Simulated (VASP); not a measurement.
# ZrO₂: electron bands

ZrO₂ (space group Fm3̄m, No. 225); a = 5.032 Å. The plot shows bands calculated in VASP with the LDA functional (a plane-wave cutoff of 460 eV and 8 × 8 × 8 k-points). Dots are the computed points. Zero is the top of the valence band.

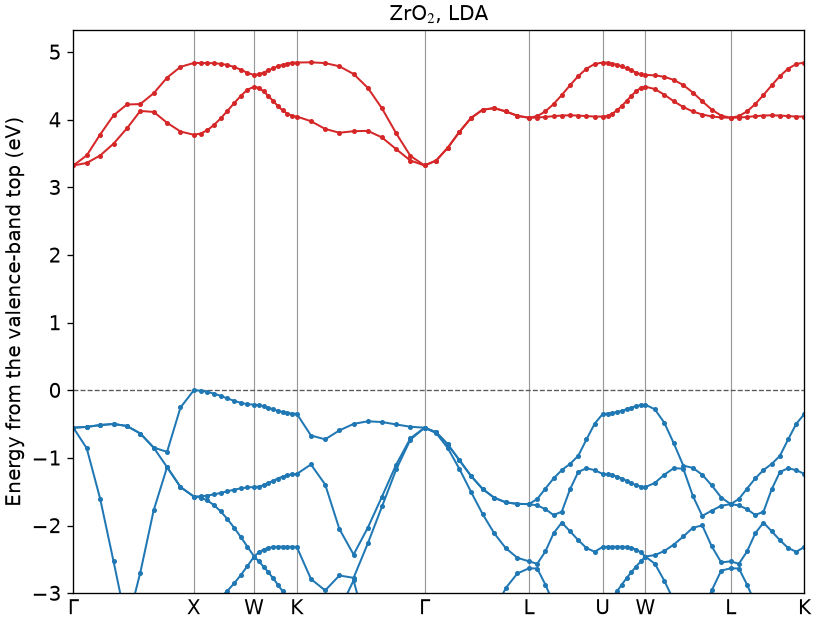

**Where on the path is the highest filled state?** At X.

**Where does the lowest empty state lie?** At Γ.

**Is the gap on this path direct, and how large is it?** Indirect, 3.32 eV; the smallest vertical gap is 3.78 eV.

LDA as a rule gives too small a gap, so the measured one is probably larger. Pure ZrO₂ takes this form only at high temperature.

Run time: 17 s on 4 MPI ranks of AMD EPYC 7R43 (Zen 3), shared host (VASP, SCF and bands, LDA, ZrO2, 3 atoms, k-mesh 8×8×8, cutoff 460 eV).
